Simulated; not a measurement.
# MgB2C2 (Pnnm): B_Mg, q = 0

Aim: the structure, spin and electronic states of B_Mg in MgB2C2 (Pnnm) with charge 0. The model is a cell of 60 host atoms with 1 Mg taken out and 1 B put in.

Program: an electronic-structure code. Level of theory: plane-wave PAW DFT, PBEsol; relaxation and single points of a defect supercell. Results are calculated unless marked as measured.

### 1. The starting structure

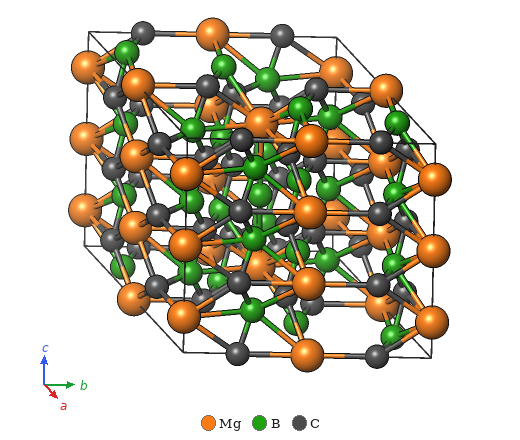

Start, viewed slightly off an axis; magnesium orange, boron green, carbon dark grey. Some periodic images of atoms are drawn too.

The cell holds 60 atoms: 11 Mg, 25 B and 24 C. Its edges and angles: a = 8.528 Å, b = 8.528 Å, c = 8.298 Å, α = 90.0°, β = 90.0°, γ = 65.6°. It derives from MgB2C2 (space group Pnnm). Nearest the centre at fractional (0.500, 0.500, 0.667): B44 at 0.00 Å, C35 at 2.33 Å, C34 at 2.33 Å, C55 at 2.33 Å, C54 at 2.33 Å, C57 at 2.39 Å, C60 at 2.39 Å, B52 at 2.42 Å.

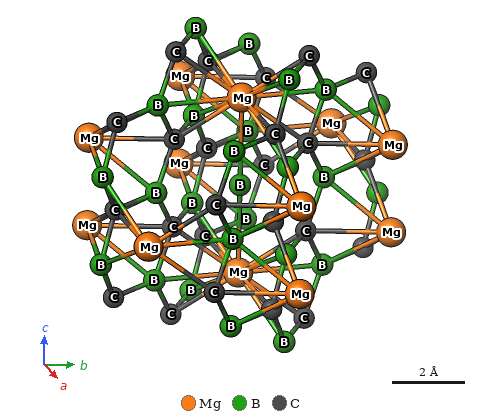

The atoms within 5 Å of the centre.

As a file:

```xyz
60
Lattice="4.6171 7.1705 0.0000 -4.6171 7.1705 0.0000 0.0000 0.0000 8.2978" Properties=species:S:1:pos:R:3 pbc="T T T"
Mg   -2.3086    3.5853    1.3830
Mg    2.3086    3.5853    1.3830
Mg    0.0000    0.0000    0.0000
Mg    0.0000    7.1705    0.0000
B    -0.5350    5.2316    1.3830
B    -0.5350   12.4022    1.3830
B     0.5350    1.9389    1.3830
B     0.5350    9.1095    1.3830
B    -1.7736    8.8169    0.0000
B     2.8435    8.8169    0.0000
B    -2.8435    5.5242    0.0000
B     1.7736    5.5242    0.0000
C    -0.9958    1.5834    1.3830
C    -0.9958    8.7539    1.3830
C     0.9958    5.5872    1.3830
C     0.9958   12.7577    1.3830
C    -1.3127    5.1686    0.0000
C     3.3044    5.1686    0.0000
C    -3.3044    9.1724    0.0000
C     1.3127    9.1724    0.0000
Mg   -2.3086    3.5853    4.1489
Mg    2.3086    3.5853    4.1489
Mg    0.0000    0.0000    2.7659
Mg    0.0000    7.1705    2.7659
B    -0.5350    5.2316    4.1489
B    -0.5350   12.4022    4.1489
B     0.5350    1.9389    4.1489
B     0.5350    9.1095    4.1489
B    -1.7736    8.8169    2.7659
B     2.8435    8.8169    2.7659
B    -2.8435    5.5242    2.7659
B     1.7736    5.5242    2.7659
C    -0.9958    1.5834    4.1489
C    -0.9958    8.7539    4.1489
C     0.9958    5.5872    4.1489
C     0.9958   12.7577    4.1489
C    -1.3127    5.1686    2.7659
C     3.3044    5.1686    2.7659
C    -3.3044    9.1724    2.7659
C     1.3127    9.1724    2.7659
Mg   -2.3086    3.5853    6.9148
Mg    2.3086    3.5853    6.9148
Mg    0.0000    0.0000    5.5318
B     0.0000    7.1705    5.5318
B    -0.5350    5.2316    6.9148
B    -0.5350   12.4022    6.9148
B     0.5350    1.9389    6.9148
B     0.5350    9.1095    6.9148
B    -1.7736    8.8169    5.5318
B     2.8435    8.8169    5.5318
B    -2.8435    5.5242    5.5318
B     1.7736    5.5242    5.5318
C    -0.9958    1.5834    6.9148
C    -0.9958    8.7539    6.9148
C     0.9958    5.5872    6.9148
C     0.9958   12.7577    6.9148
C    -1.3127    5.1686    5.5318
C     3.3044    5.1686    5.5318
C    -3.3044    9.1724    5.5318
C     1.3127    9.1724    5.5318
```

The host's dielectric constants go in as inputs: (10.49, 6.47, 9.36) for the electrons alone, (15.97, 10.30, 13.23) with the ions, from a response run on this crystal (DFPT, PBEsol) at that run's own cell.

The cell's shortest repeat is 8.3 Å.

Spin is on, and the cell's moment is fixed at 1 μB.

### 2. Relaxing the atoms, PBEsol

Each atom starts 0.05 Å or so off its site in a random direction: a symmetric start keeps its symmetry, and would miss off-centre moves and Jahn–Teller distortions. Forces are taken at the zone centre alone. The electron count is odd, so at least one spin is unpaired; this run locks the moment at 1 μB.

q0_M1.relax_smeared/input.yaml reads:

```yaml
crystal:
  lattice:
    - [4.61713647, 7.17054466, 0.0]
    - [-4.61713647, 7.17054466, 0.0]
    - [0.0, 0.0, 2.76592291]
  atoms:
    - { symbol: Mg, position: [0.0, 0.5, 0.5] }
    - { symbol: Mg, position: [0.5, 0.0, 0.5] }
    - { symbol: Mg, position: [0.0, 0.0, 0.0] }
    - { symbol: Mg, position: [0.5, 0.5, 0.0] }
    - { symbol: B, position: [0.30686821, 0.42273103, 0.5] }
    - { symbol: B, position: [0.80686821, 0.92273103, 0.5] }
    - { symbol: B, position: [0.19313179, 0.07726897, 0.5] }
    - { symbol: B, position: [0.69313179, 0.57726897, 0.5] }
    - { symbol: B, position: [0.42273103, 0.80686821, 0.0] }
    - { symbol: B, position: [0.92273103, 0.30686821, 0.0] }
    - { symbol: B, position: [0.07726897, 0.69313179, 0.0] }
    - { symbol: B, position: [0.57726897, 0.19313179, 0.0] }
    - { symbol: C, position: [0.002565, 0.21825059, 0.5] }
    - { symbol: C, position: [0.502565, 0.71825059, 0.5] }
    - { symbol: C, position: [0.497435, 0.28174941, 0.5] }
    - { symbol: C, position: [0.997435, 0.78174941, 0.5] }
    - { symbol: C, position: [0.21825059, 0.502565, 0.0] }
    - { symbol: C, position: [0.71825059, 0.002565, 0.0] }
    - { symbol: C, position: [0.28174941, 0.997435, 0.0] }
    - { symbol: C, position: [0.78174941, 0.497435, 0.0] }
  supercell: [1, 1, 3]
  defects: [{ substitution: { at: 43, symbol: B } }]
basis:
  ecutwfc: 420
  xc_grid: 2
hamiltonian:
  xc: pbesol
  pseudopotentials: { kind: paw, paw: { folder: soft_1 }, xc_functional: pbe }
kpoints:
  mp_grid: { grid: [1, 1, 1] }
magnetization:
  spin_polarized: true
  initial_magnetization: 1
  spin_locking: { lock_magnetization: hard }
scf:
  occupations: { method: fermi_dirac, width: 0.01 }
  max_iter: 60
output:
  forces: true
  charged_corrections:
    epsilon: [10.49, 6.47, 9.36]
    static_epsilon: [15.97, 10.3, 13.23]
relax:
  f_tol: 0.01
  max_steps: 80
  random_displacement: { amplitude: 0.05, seed: 3095 }
checkpoint:
  write: "../q0_M1.relax_smeared.run"
  compress: false
  write_wavefunctions: true
  write_every: 100000
```

On the command line:

```sh
> dft run input.yaml --threads 4 --pin off --max-ram 7536MiB --backend cpu --events-out ev --progress --plain --runs-dir out
```

Numbers of over 12 decimals in the logs are rounded to 6 here.

Output:

```text
[... repeated set-up lines and file paths are left out, and long positions are rounded to six places ...]
Engine: dft, aarch64-unknown-linux-gnu
Pseudopotentials: kind: paw
Pseudopotential: Mg, paw, valence charge 10, recommended cutoff 420 eV (normal), soft_1/Mg.paw
Pseudopotential: B, paw, valence charge 3, recommended cutoff 420 eV (normal), soft_1/B.paw
Pseudopotential: C, paw, valence charge 4, recommended cutoff 420 eV (normal), soft_1/C.paw
Functional definition: PBEsol
  exchange = pbesol_x
  correlation = pbesol_c
Crystal: 60 atoms, lattice volume = 549.435 Å³
Basis set: ecut = 420 eV, 10723 PW (Γ), exchange–correlation on 120×120×120 points (8 copies of the dense FFT grid, shifted against one another)
Bands: 201, of which v1, the nominal top of the filled ones, is band 141 counted from 1 (140 counted from 0)
Symmetry: 1 space group operations
k-points: 1
Non-local potential: Mg, projectors of the file, l = 0: 3, l = 1: 2, l = 2: 1
Non-local potential: B, projectors of the file, l = 0: 2, l = 1: 2, l = 2: 1
Non-local potential: C, projectors of the file, l = 0: 2, l = 1: 2, l = 2: 1
PAW form: soft (Blöchl's): semilocal exchange-correlation on the pseudo side does not see the compensation charge
PAW frozen core: Mg, regenerated for the run's functional, and the local potential with it (the file was generated under x = pbe(κ = 0.804, μ = 0.219515), c = pbe(β = 0.066725))
PAW frozen core: B, regenerated for the run's functional, and the local potential with it (the file was generated under x = pbe(κ = 0.804, μ = 0.219515), c = pbe(β = 0.066725))
PAW frozen core: C, regenerated for the run's functional, and the local potential with it (the file was generated under x = pbe(κ = 0.804, μ = 0.219515), c = pbe(β = 0.066725))
PAW one-centre angular grid: Mg, 110 points (default); XC on 64 Gauss nodes
PAW one-centre angular grid: B, 110 points (default); XC on 64 Gauss nodes
PAW one-centre angular grid: C, 110 points (default); XC on 64 Gauss nodes
Initial density: superposition of atomic densities (chi_scale 0.1, normalization cell, long waves kept (reshape's long-wave potential 0.20 eV rms))
Starting moments: Σ|m| = 1 μB on 60 of 60 sites
Initial wavefunctions: pseudopotential atomic-orbital guess
Functional: x = pbesol(κ = 0.804, μ = 0.123457), c = pbesol(β = 0.046)
SCF iter   1: F=—  HF=-30801.700222 eV  |F-HF|=—  |Δ(HF+E_count)|=         —  Δρ=5.67e-2 (↑5.52e-2 ↓5.67e-2)  dr2=9.38e1  dr2_m=2.20e-2  M=1.000 μB ∫|m|=1.003 μB  β_m=0.30  ethr=3.10e-3  ⟨swp⟩=7.0  Hψ=1930  notcnv=0  defer=15
preconditioner: auto → Resta (q_TF=auto, 2.440 Å⁻¹)  ε∞=3.9  [insulator: Δε(μ)=0.540 eV  Ē_g=12.942 eV  σ=0.010 eV  W_gap=1.00  n_scr=148 (ndim 8)  ℏωp=22.0 eV  f_vac=0.000  D(μ)=0.00/eV (n_scr^D=0)  ε∞_Penn≈3.9]
spin=Collinear: Resta preconditioning applied to the charge; magnetization (m = ρ↑ − ρ↓) channel mixes plain (no charge-response kernel on spin).
SCF iter   2: F=—  HF=-30783.603369 eV  |F-HF|=—  |Δ(HF+E_count)|=    1.81e1  Δρ=3.62e-2 (↑3.54e-2 ↓3.62e-2)  dr2=3.49e1  dr2_m=3.04e-2  M=1.000 μB ∫|m|=1.013 μB  β_m=0.52  ethr=3.10e-3  ⟨swp⟩=2.0  Hψ=652  notcnv=0  defer=110
SCF iter   3: F=—  HF=-30772.210638 eV  |F-HF|=—  |Δ(HF+E_count)|=    1.14e1  Δρ=8.72e-3 (↑8.59e-3 ↓8.72e-3)  dr2=1.90e0  dr2_m=2.93e-3  M=1.000 μB ∫|m|=1.084 μB  β_m=0.66  ethr=3.10e-3  ⟨swp⟩=3.0  Hψ=596  notcnv=0  defer=107
SCF iter   4: F=—  HF=-30771.626427 eV  |F-HF|=—  |Δ(HF+E_count)|=   5.84e-1  Δρ=1.68e-3 (↑1.68e-3 ↓1.67e-3)  dr2=9.32e-2  dr2_m=2.46e-4  M=1.000 μB ∫|m|=1.112 μB  β_m=0.78  ethr=6.76e-4  ⟨swp⟩=2.0  Hψ=660  notcnv=0  defer=109
SCF iter   5: F=—  HF=-30771.627674 eV  |F-HF|=—  |Δ(HF+E_count)|=   1.25e-3  Δρ=6.73e-4 (↑6.59e-4 ↓6.73e-4)  dr2=1.70e-2  dr2_m=2.46e-5  M=1.000 μB ∫|m|=1.126 μB  β_m=0.83  ethr=3.32e-5  ⟨swp⟩=2.5  Hψ=451  notcnv=0  defer=109
SCF iter   6: F=—  HF=-30771.629223 eV  |F-HF|=—  |Δ(HF+E_count)|=   1.55e-3  Δρ=1.95e-4 (↑1.92e-4 ↓1.95e-4)  dr2=9.43e-4  dr2_m=5.76e-6  M=1.000 μB ∫|m|=1.134 μB  β_m=0.86  ethr=6.05e-6  ⟨swp⟩=2.5  Hψ=481  notcnv=0  defer=109
SCF iter   7: F=—  HF=-30771.629782 eV  |F-HF|=—  |Δ(HF+E_count)|=   5.60e-4  Δρ=7.17e-5 (↑6.89e-5 ↓7.17e-5)  dr2=1.19e-4  dr2_m=1.04e-6  M=1.000 μB ∫|m|=1.133 μB  β_m=0.90  ethr=3.35e-7  ⟨swp⟩=2.0  Hψ=589  notcnv=0  defer=109
SCF iter   8: F=—  HF=-30771.629828 eV  |F-HF|=—  |Δ(HF+E_count)|=   4.53e-5  Δρ=2.19e-5 (↑2.19e-5 ↓2.06e-5)  dr2=1.72e-5  dr2_m=9.73e-8  M=1.000 μB ∫|m|=1.133 μB  β_m=0.84  ethr=4.25e-8  ⟨swp⟩=2.0  Hψ=486  notcnv=0  defer=109
SCF iter   9: F=—  HF=-30771.629827 eV  |F-HF|=—  |Δ(HF+E_count)|=   1.17e-7  Δρ=6.61e-6 (↑6.55e-6 ↓6.61e-6)  dr2=1.28e-6  dr2_m=1.29e-8  M=1.000 μB ∫|m|=1.133 μB  β_m=0.81  ethr=8.90e-10  ⟨swp⟩=4.0  Hψ=1079  notcnv=0
SCF iter  10: F=-30771.629828 eV  HF=-30771.629828 eV  |F-HF|=3.37e-8  |Δ(HF+E_count)|=   1.48e-7  Δρ=2.11e-6 (↑1.91e-6 ↓2.11e-6)  dr2=8.65e-8  dr2_m=2.23e-9  M=1.000 μB ∫|m|=1.133 μB  ethr=4.55e-10  ⟨swp⟩=3.0  Hψ=823  notcnv=0
SCF 1 converged in 10 iterations: F = -30771.629828 eV  dr2 = 8.65e-8
  greatest PAW one-centre occupation: 1.000 electrons in one spin orbital (limit 2), on the Mg atom at site 20 (counted from 0), in its partial waves of l = 0
relax step   1: F+E_penalty+E_count = -30771.62982761 eV  Δ(F+E_penalty+E_count) = +0.000e0 eV  max|allowed force component| = 2.600e0 eV/Å  Δτ_max = 0.0000 Å  (10 SCF iters, dr2 threshold 2.50e-6 eV, accepted)
[... the SCF cycles and remarks between the steps are left out from here to the last step ...]
relax step   2: F+E_penalty+E_count = -30772.96587208 eV  Δ(F+E_penalty+E_count) = -1.336e0 eV  max|allowed force component| = 1.318e0 eV/Å  Δτ_max = 0.0930 Å  (5 SCF iters, dr2 threshold 1.00e-4 eV, accepted)
relax step   3: F+E_penalty+E_count = -30773.54916272 eV  Δ(F+E_penalty+E_count) = -5.833e-1 eV  max|allowed force component| = 1.284e0 eV/Å  Δτ_max = 0.2000 Å  (6 SCF iters, dr2 threshold 1.00e-4 eV, accepted)
relax step   4: F+E_penalty+E_count = -30773.91988517 eV  Δ(F+E_penalty+E_count) = -3.707e-1 eV  max|allowed force component| = 1.696e0 eV/Å  Δτ_max = 0.1953 Å  (6 SCF iters, dr2 threshold 1.00e-4 eV, accepted)
relax step   5: F+E_penalty+E_count = -30774.28521864 eV  Δ(F+E_penalty+E_count) = -3.653e-1 eV  max|allowed force component| = 1.297e0 eV/Å  Δτ_max = 0.1951 Å  (6 SCF iters, dr2 threshold 1.00e-4 eV, accepted)
relax step   6: F+E_penalty+E_count = -30774.55366220 eV  Δ(F+E_penalty+E_count) = -2.684e-1 eV  max|allowed force component| = 6.982e-1 eV/Å  Δτ_max = 0.1998 Å  (6 SCF iters, dr2 threshold 1.00e-4 eV, accepted)
relax step   7: F+E_penalty+E_count = -30774.67401321 eV  Δ(F+E_penalty+E_count) = -1.204e-1 eV  max|allowed force component| = 2.653e-1 eV/Å  Δτ_max = 0.2000 Å  (6 SCF iters, dr2 threshold 1.00e-4 eV, accepted)
relax step   8: F+E_penalty+E_count = -30774.67939733 eV  Δ(F+E_penalty+E_count) = -5.384e-3 eV  max|allowed force component| = 2.366e-1 eV/Å  Δτ_max = 0.0466 Å  (5 SCF iters, dr2 threshold 1.02e-5 eV, accepted)
relax step   9: F+E_penalty+E_count = -30774.69149555 eV  Δ(F+E_penalty+E_count) = -1.210e-2 eV  max|allowed force component| = 7.264e-2 eV/Å  Δτ_max = 0.0259 Å  (5 SCF iters, dr2 threshold 8.08e-6 eV, accepted)
relax step  10: F+E_penalty+E_count = -30774.69299926 eV  Δ(F+E_penalty+E_count) = -1.504e-3 eV  max|allowed force component| = 3.307e-2 eV/Å  Δτ_max = 0.0153 Å  (6 SCF iters, dr2 threshold 4.97e-7 eV, accepted)
relax step  11: F+E_penalty+E_count = -30774.69335159 eV  Δ(F+E_penalty+E_count) = -3.523e-4 eV  max|allowed force component| = 5.276e-3 eV/Å  Δτ_max = 0.0042 Å  (5 SCF iters, dr2 threshold 1.03e-7 eV, accepted)
iter 1 solved again at ethr=1.00e-11 eV; its pass at ethr=3.10e-3 eV (dr2=2.81e-8 eV) is discarded
SCF iter   1: F=—  HF=-30774.693352 eV  |F-HF|=—  |Δ(HF+E_count)|=         —  Δρ=9.84e-7 (↑9.84e-7 ↓9.61e-7)  dr2=2.82e-8  dr2_m=2.31e-10  M=1.000 μB ∫|m|=1.124 μB  β_m=0.30  ethr=1.00e-11  ⟨swp⟩=1.0  Hψ=1122  notcnv=0  defer=111
SCF iter   2: F=-30774.693352 eV  HF=-30774.693352 eV  |F-HF|=1.89e-10  |Δ(HF+E_count)|=  6.51e-10  Δρ=6.82e-7 (↑6.82e-7 ↓6.72e-7)  dr2=1.26e-8  dr2_m=1.49e-10  M=1.000 μB ∫|m|=1.124 μB  ethr=1.00e-11  ⟨swp⟩=2.0  Hψ=689  notcnv=0
SCF 12 converged in 2 iterations: F = -30774.693352 eV  dr2 = 1.26e-8
relax step  12: F+E_penalty+E_count = -30774.69335160 eV  Δ(F+E_penalty+E_count) = -7.145e-9 eV  max|allowed force component| = 5.288e-3 eV/Å  Δτ_max = 0.0000 Å  (2 SCF iters, accepted)
NSCF: frozen V_eff on 1 k-points
the band table was solved once a step of the walk had ended and its energy, with any forces and stress, was formed, with the checks that follow a solve (1839 applications of the Hamiltonian). They found nothing against the state; [...]
SCF converged after 2 iterations
Magnetization: 1.0000 μB (141.0000 up, 140.0000 down)
Absolute magnetization: 1.1260 μB (∫|ρ↑−ρ↓|, with the PAW one-centre terms)
Spin contamination: 0.0054 ħ² per cell (⟨S²⟩ above its minimum at these occupations)
Per-site moments (μB) at R_I (Å): [(-0.000116434, 0.957856), (-0.000167526, 0.952517), (0.00015582, 0.950062), [... 57 left out ...]
Free energy (F): -30774.693352 eV
Harris-Foulkes:  -30774.693352 eV  (|F-HF|=1.89e-10)
Internal energy: -30774.693352 eV  (E = F + TS)
E sigma→0 (E₀):  -30774.693352 eV
Fermi energy:    9.001568 (↑ 9.001908, ↓ 8.627757) eV
--- Per-component energies (eV) ---
  E_band       = -3385.956008
  E_kinetic    = 4138.845964
  E_local      = -22336.010871  (includes V_loc(G=0)·N_el)
  E_nonlocal   = 2909.621898
  E_hartree    = 7674.416445
  E_xc         = -2241.734287
  E_vxc        = -2746.002105  (∫ρ·V_xc dr)
  E_paw        = -7361.891715  (= ΣΔE_a)
  E_vpaw       = -701.244985  (= ΣTr[D̂ρ^β])
  E_aug_tail   = -0.000892  (compensation charges beyond the density's cutoff)
  E_ewald      = -13559.461562
  E_core_change = 1.521670  (= ΣΔE_core)
  E_smearing   = -0.000000  (= −TS)
  E_closure    = 0.000000  (closes the sum)
  Σ components = -30774.693352   (vs F -30774.693352, Δ=0.00e0)
--- Forces (eV/Å), atoms counted from 1 ---
  atom   1  Mg    -0.00137027     0.00043544     0.00022812
  atom   2  Mg    -0.00119748    -0.00112688     0.00036479
  [... 22 atoms left out ...]
  atom  25  B      0.00347389     0.00172181    -0.00067244
  [... 8 atoms left out ...]
  atom  34  C     -0.00153450    -0.00081110    -0.00144959
  atom  35  C     -0.00191787     0.00007970     0.00114842
  [... 8 atoms left out ...]
  atom  44  B     -0.00004768     0.00036507     0.00021179
  [... 4 atoms left out ...]
  atom  49  B     -0.00353692     0.00380476     0.00055391
  [... 2 atoms left out ...]
  atom  52  B      0.00367532    -0.00148811    -0.00099572
  [... 1 atom left out ...]
  atom  54  C     -0.00223566    -0.00192167     0.00188779
  atom  55  C     -0.00212172    -0.00077014    -0.00065645
  [... 1 atom left out ...]
  atom  57  C     -0.00161034     0.00016498     0.00024153
  [... 2 atoms left out ...]
  atom  60  C     -0.00180000    -0.00482421     0.00012369
  max |Σ_I F_I| component: 6.41e-5 eV/Å
--- Band table (eV) ---
  k-point 0 ↑: bands = ["-67.0076", "-66.9956", "-66.9943", "-66.9833", [... 193 left out ...] "16.6298", "16.7909", "16.9246", "16.9698"]
  k-point 0 ↓: bands = ["-67.0078", "-66.9961", "-66.9948", "-66.9835", [... 193 left out ...] "16.6387", "16.7979", "16.9429", "16.9859"]
--- Relaxed structure (12 steps of the walk, 12 accepted, 0 SCFs on fresh bases) ---
  F+E_penalty+E_count = -30774.69335160 eV   max|allowed force component| = 5.288e-3 eV/Å
  atoms:
    - { symbol: Mg, position: [-0.000435, 0.498265, 0.166302] }
    - { symbol: Mg, position: [0.500348, 0.002892, 0.166303] }
    [... 22 atoms left out ...]
    - { symbol: B, position: [0.297017, 0.424225, 0.496262] }
    [... 8 atoms left out ...]
    - { symbol: C, position: [0.509801, 0.720595, 0.499106] }
    - { symbol: C, position: [0.486956, 0.280956, 0.504300] }
    [... 8 atoms left out ...]
    - { symbol: B, position: [0.442832, 0.419835, 0.666308] }
    [... 4 atoms left out ...]
    - { symbol: B, position: [0.430384, 0.798779, 0.666308] }
    [... 2 atoms left out ...]
    - { symbol: B, position: [0.570984, 0.184900, 0.666313] }
    [... 1 atom left out ...]
    - { symbol: C, position: [0.509794, 0.720587, 0.833513] }
    - { symbol: C, position: [0.486961, 0.280961, 0.828318] }
    [... 1 atom left out ...]
    - { symbol: C, position: [0.222819, 0.506735, 0.666311] }
    [... 2 atoms left out ...]
    - { symbol: C, position: [0.789269, 0.498991, 0.666307] }
```

Elapsed: 54 s, on 4 threads of Arm Neoverse V1, shared host; peak memory 0.96 GiB.

Relaxation path:

| step | energy less that of the first step (eV) | largest force component (eV/Å) |
| --- | --- | --- |
| 1 | 0.0000 | 2.5997 |
| 2 | -1.3360 | 1.3183 |
| 3 | -1.9193 | 1.2842 |
| 4 | -2.2901 | 1.6961 |
| 5 | -2.6554 | 1.2972 |
| 6 | -2.9238 | 0.6982 |
| 7 | -3.0442 | 0.2653 |
| 8 | -3.0496 | 0.2366 |
| 9 | -3.0617 | 0.0726 |
| 10 | -3.0632 | 0.0331 |
| 11 | -3.0635 | 0.0053 |
| 12 | -3.0635 | 0.0053 |

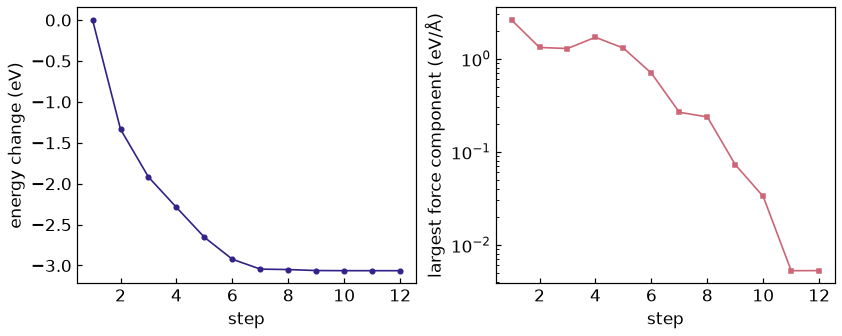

Energy and largest force along the relaxation.

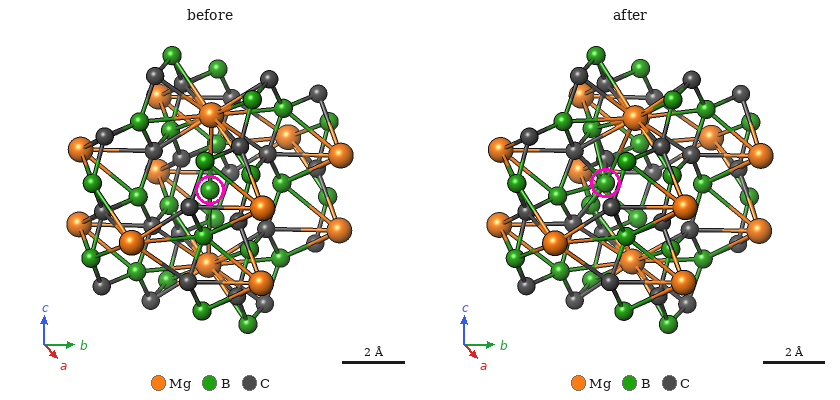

Before and after: the atoms that start within 5 Å of the centre. B44, which moves most, is ringed if it is among them.

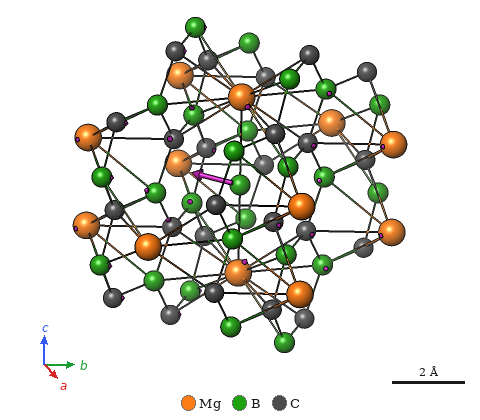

Displacements in the relaxation from the typed sites near the centre, exaggerated, the mean shift taken out; the longest in the cell stands for 0.99 Å.

The atoms that moved most (Å, from the sites as typed, ahead of the random displacement, the mean shift of all atoms taken out):

| atom | dx | dy | dz | length |
| --- | --- | --- | --- | --- |
| B44 | 0.105 | -0.980 | 0.000 | 0.985 |
| Mg24 | -0.041 | 0.044 | 0.114 | 0.129 |
| Mg4 | -0.042 | 0.044 | -0.114 | 0.129 |
| B52 | 0.007 | -0.099 | 0.000 | 0.099 |
| C35 | -0.046 | -0.076 | 0.039 | 0.097 |
| C55 | -0.046 | -0.076 | -0.039 | 0.097 |
| B6 | -0.054 | 0.069 | 0.000 | 0.088 |
| C38 | -0.040 | 0.073 | 0.004 | 0.083 |

The largest force component ends at 0.0053 eV/Å, within the tolerance of 0.01 eV/Å. The energy fell by 3.06 eV, counted from the randomly displaced start.

Neighbours of B44 at the end:

| atom | distance (Å) |
| --- | --- |
| C57 | 1.709 |
| C55 | 1.727 |
| C35 | 1.727 |
| B52 | 1.843 |
| B25 | 1.871 |
| B45 | 1.871 |
| Mg24 | 2.846 |
| Mg4 | 2.846 |

Among the atoms that came to bonding distance: B25–B44 1.87 Å (from 2.44); B45–B44 1.87 Å (from 2.44); B52–B44 1.84 Å (from 2.42).

[end of part 1 of 2]

[Logs are printed without paths, hosts, clocks, repeated set-up lines and the standing remarks that a program may print on its own settings, such as how far it seeks lower states.]

[Hosts, paths, dates, database ids (printed as entryN), source tags and the programs' standing remarks are cut or masked in the printed files.]

[A defect's name tells the site on which it was built; relaxed atoms can leave that site.]

[For some hosts the program warned that the k-mesh of the response run may be too coarse for force constants and the static dielectric constant; such warnings are not shown here.]
